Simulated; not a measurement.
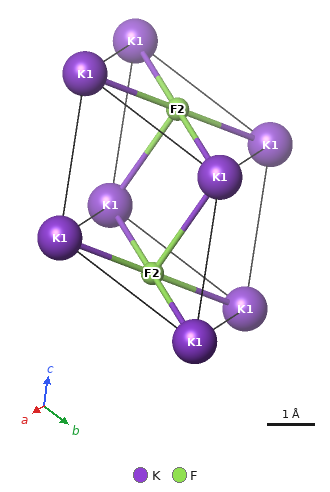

Fig. 1: The structure as given in the input (ball-and-stick view of the reduced cell, seen slightly off an axis; atoms are numbered from 1 in the order of the input). An atom can appear more than once, as a periodic image.

## What a change does: single-point calculation on KF

System: KF (2 atoms in the cell).
Method of the first run: DFT PBE, scalar-relativistic, plane waves, PAW, no spin polarisation.

The structure derives from an entry of the Crystallography Open Database. Text and figures count atoms from 1; the logs count them from 0 in places.

The input, the first run:
```yaml
crystal:
  lattice:
    - [0.0, 2.6066625, 2.6735]
    - [2.6066625, 0.0, 2.6735]
    - [2.6066625, 2.6066625, 0.0]
  atoms:
    - { symbol: K, position: [0.0, 0.0, 0.0] }
    - { symbol: F, position: [0.5, 0.5, 0.5] }
basis:
  ecutwfc: 420
kpoints:
  mp_grid: { grid: [8, 8, 8] }
hamiltonian:
  xc: pbe
scf:
  occupations: { method: gaussian, width: 0.05 }
output:
  forces: true
  stress: true
  eigenvalues: true
```

Launched with:
```bash
dft run input.yaml --threads 1 --pin off --max-ram 2560MiB --backend cpu --events-out ev --progress --plain --runs-dir out
```

Hardware: 1 thread of Arm Neoverse V1, 24 GiB of memory available, shared host.

Output, shortened to warnings, some set-up lines, iterations and results (the first run):
```
Basis set: ecut = 420 eV, 725 PW (Γ), exchange–correlation on 50×50×50 points (8 copies of the dense FFT grid, shifted against one another)
Symmetry: 16 space group operations
k-points: 59 of 512
Initial density: superposition of atomic densities (neutral atoms: chi_scale 0, normalization atom), corrected by the library's trained network
[...]
SCF iter   1: F=—  HF=-2348.766403 eV  |F-HF|=—  |Δ(HF+E_count)|=         —  Δρ=6.86e-4  dr2=7.93e-5  ethr=1.77e-3  ⟨swp⟩=6.1  Hψ=4559  notcnv=0
SCF iter   2: F=—  HF=-2348.766410 eV  |F-HF|=—  |Δ(HF+E_count)|=   6.70e-6  Δρ=1.14e-3  dr2=3.56e-4  ethr=4.96e-7  ⟨swp⟩=2.1  Hψ=1676  notcnv=0
SCF iter   3: F=—  HF=-2348.766351 eV  |F-HF|=—  |Δ(HF+E_count)|=   5.92e-5  Δρ=5.04e-4  dr2=7.72e-5  ethr=4.96e-7  ⟨swp⟩=2.0  Hψ=1121  notcnv=0
SCF iter   4: F=—  HF=-2348.766354 eV  |F-HF|=—  |Δ(HF+E_count)|=   2.93e-6  Δρ=1.04e-4  dr2=1.16e-6  ethr=4.83e-7  ⟨swp⟩=2.0  Hψ=885  notcnv=0
SCF iter   5: F=—  HF=-2348.766380 eV  |F-HF|=—  |Δ(HF+E_count)|=   2.65e-5  Δρ=2.77e-4  dr2=2.12e-5  ethr=7.24e-9  ⟨swp⟩=2.4  Hψ=1339  notcnv=0
SCF iter   6: F=—  HF=-2348.766376 eV  |F-HF|=—  |Δ(HF+E_count)|=   4.27e-6  Δρ=1.40e-4  dr2=5.42e-6  ethr=7.24e-9  ⟨swp⟩=2.0  Hψ=1121  notcnv=0
SCF iter   7: F=-2348.766375 eV  HF=-2348.766375 eV  |F-HF|=7.67e-8  |Δ(HF+E_count)|=   1.42e-6  Δρ=1.83e-5  dr2=9.14e-8  ethr=6.25e-10  ⟨swp⟩=3.0  Hψ=2708  notcnv=0
SCF 1 converged in 7 iterations: F = -2348.766375 eV  dr2 = 9.14e-8
SCF converged after 7 iterations
Free energy (F): -2348.766375 eV
Harris-Foulkes:  -2348.766375 eV  (|F-HF|=7.67e-8)
Internal energy: -2348.766375 eV  (E = F + TS)
E sigma→0 (E₀):  -2348.766375 eV
Fermi energy:    5.038970 eV
--- Per-component energies (eV) ---
  E_band       = -118.579028
  E_kinetic    = 463.090880
  E_local      = -1086.257044  (includes V_loc(G=0)·N_el)
  E_nonlocal   = 86.038018
  E_hartree    = 391.393043
  E_xc         = -216.684613
  E_vxc        = -269.392454  (∫ρ·V_xc dr)
  E_paw        = -982.301483  (= ΣΔE_a)
  E_vpaw       = -94.838023  (= ΣTr[D̂ρ^β])
  E_aug_tail   = 0.002066  (compensation charges beyond the density's cutoff)
  E_ewald      = -1004.047241
  E_smearing   = -0.000000  (= −TS)
  E_closure    = 0.000000  (closes the sum)
  Σ components = -2348.766375   (vs F -2348.766375, Δ=0.00e0)
--- Forces (eV/Å), atoms counted from 1 ---
  atom   1  K     -0.00000000    -0.00000000    -0.00000000
  atom   2  F      0.00000000     0.00000000     0.00000000
  max |Σ_I F_I| component: 1.89e-29 eV/Å
--- Stress (GPa, compression-positive) ---
        3.983380       0.000000       0.000000
        0.000000       3.983380       0.000000
        0.000000       0.000000       2.176571
  P = ⅓ Tr σ = 3.3811 GPa (33.811 kbar)
```

For the second run the input was changed thus:
```diff
-    - [0.0, 2.6066625, 2.6735]
-    - [2.6066625, 0.0, 2.6735]
+    - [0.0, 2.6066625, 2.539825]
+    - [2.6066625, 0.0, 2.539825]
```

Predict how the results change.

With the same functional and potentials, the second run lies 26.3 meV per atom higher. The gap on the mesh goes from 6.43 to 6.69 eV. The pressure goes from 3.38 to 5.94 GPa. The volume per atom goes from 18.17 to 17.26 Å³. The SCF takes 8 iterations against 7. The plane waves at Γ go from 725 to 661.

Output, shortened to warnings, some set-up lines, iterations and results (the second run):
```
Basis set: ecut = 420 eV, 661 PW (Γ), exchange–correlation on 50×50×50 points (8 copies of the dense FFT grid, shifted against one another)
Symmetry: 16 space group operations
k-points: 59 of 512
Initial density: superposition of atomic densities (neutral atoms: chi_scale 0, normalization atom), corrected by the library's trained network
[...]
SCF iter   1: F=—  HF=-2348.713900 eV  |F-HF|=—  |Δ(HF+E_count)|=         —  Δρ=6.12e-4  dr2=5.46e-5  ethr=1.77e-3  ⟨swp⟩=6.1  Hψ=4575  notcnv=0
SCF iter   2: F=—  HF=-2348.713736 eV  |F-HF|=—  |Δ(HF+E_count)|=   1.63e-4  Δρ=1.09e-3  dr2=3.11e-4  ethr=3.41e-7  ⟨swp⟩=2.1  Hψ=1679  notcnv=0
SCF iter   3: F=—  HF=-2348.713690 eV  |F-HF|=—  |Δ(HF+E_count)|=   4.66e-5  Δρ=5.19e-4  dr2=7.83e-5  ethr=3.41e-7  ⟨swp⟩=2.0  Hψ=1121  notcnv=0
SCF iter   4: F=—  HF=-2348.713697 eV  |F-HF|=—  |Δ(HF+E_count)|=   7.63e-6  Δρ=1.06e-4  dr2=1.16e-6  ethr=3.41e-7  ⟨swp⟩=2.0  Hψ=1117  notcnv=0
SCF iter   5: F=—  HF=-2348.713722 eV  |F-HF|=—  |Δ(HF+E_count)|=   2.50e-5  Δρ=2.72e-4  dr2=1.95e-5  ethr=7.25e-9  ⟨swp⟩=2.3  Hψ=1279  notcnv=0
SCF iter   6: F=—  HF=-2348.713718 eV  |F-HF|=—  |Δ(HF+E_count)|=   3.95e-6  Δρ=1.37e-4  dr2=4.99e-6  ethr=7.25e-9  ⟨swp⟩=2.0  Hψ=1121  notcnv=0
SCF iter   7: F=—  HF=-2348.713717 eV  |F-HF|=—  |Δ(HF+E_count)|=   1.28e-6  Δρ=2.73e-5  dr2=1.95e-7  ethr=7.25e-9  ⟨swp⟩=2.0  Hψ=1121  notcnv=0
SCF iter   8: F=-2348.713717 eV  HF=-2348.713717 eV  |F-HF|=7.39e-10  |Δ(HF+E_count)|=   5.09e-8  Δρ=1.89e-6  dr2=8.90e-10  ethr=6.25e-10  ⟨swp⟩=4.2  Hψ=2289  notcnv=0
SCF 1 converged in 8 iterations: F = -2348.713717 eV  dr2 = 8.90e-10
SCF converged after 8 iterations
Free energy (F): -2348.713717 eV
Harris-Foulkes:  -2348.713717 eV  (|F-HF|=7.39e-10)
Internal energy: -2348.713717 eV  (E = F + TS)
E sigma→0 (E₀):  -2348.713717 eV
Fermi energy:    5.592734 eV
--- Per-component energies (eV) ---
  E_band       = -111.317749
  E_kinetic    = 463.946099
  E_local      = -1059.517110  (includes V_loc(G=0)·N_el)
  E_nonlocal   = 86.133338
  E_hartree    = 381.413812
  E_xc         = -216.922572
  E_vxc        = -269.727822  (∫ρ·V_xc dr)
  E_paw        = -982.418086  (= ΣΔE_a)
  E_vpaw       = -94.981070  (= ΣTr[D̂ρ^β])
  E_aug_tail   = 0.002054  (compensation charges beyond the density's cutoff)
  E_ewald      = -1021.351253
  E_smearing   = -0.000000  (= −TS)
  E_closure    = 0.000000  (closes the sum)
  Σ components = -2348.713717   (vs F -2348.713717, Δ=0.00e0)
--- Forces (eV/Å), atoms counted from 1 ---
  atom   1  K     -0.00000000     0.00000000     0.00000000
  atom   2  F      0.00000000    -0.00000000     0.00000000
  max |Σ_I F_I| component: 1.89e-29 eV/Å
--- Stress (GPa, compression-positive) ---
        5.075675       0.000000       0.000000
        0.000000       5.075675       0.000000
        0.000000       0.000000       7.672993
  P = ⅓ Tr σ = 5.9414 GPa (59.414 kbar)
```

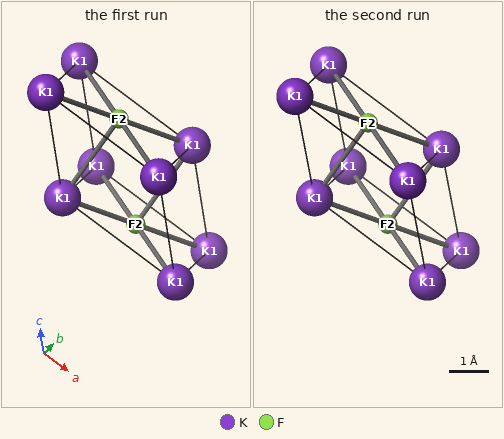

Fig. 2: The two input geometries at one scale (ball-and-stick view of the reduced cell, seen slightly off an axis). No atom moves by more than 0.005 Å relative to the cell. The drawn cell changes as follows: a = b stay at 3.686 Å, c 3.734 → 3.639 Å (−2.5 %), α 119.6° → 120.4°, β 119.6° → 120.4°; the volume changes by −5.0 %. Among the contacts that change: K1–F2 2.674 → 2.540 Å.

The two runs side by side:

| quantity | the first run | the second run |
| --- | --- | --- |
| outcome | converged | converged |
| free energy per atom (eV) | −1174.3832 | −1174.3569 |
| gap on the mesh (eV) | 6.43 | 6.69 |
| pressure (GPa) | 3.38 | 5.94 |
| volume per atom (Å³) | 18.17 | 17.26 |
| largest force (eV/Å) | 0.000 | 0.000 |
| SCF iterations | 7 | 8 |
| irreducible k-points | 59 | 59 |
| plane waves at Γ | 725 | 661 |
| wall time (shared host) | 2.1 s | 1.6 s |

For the second run: The cell is under a pressure of 5.9 GPa at this level, so it is not at its equilibrium volume.
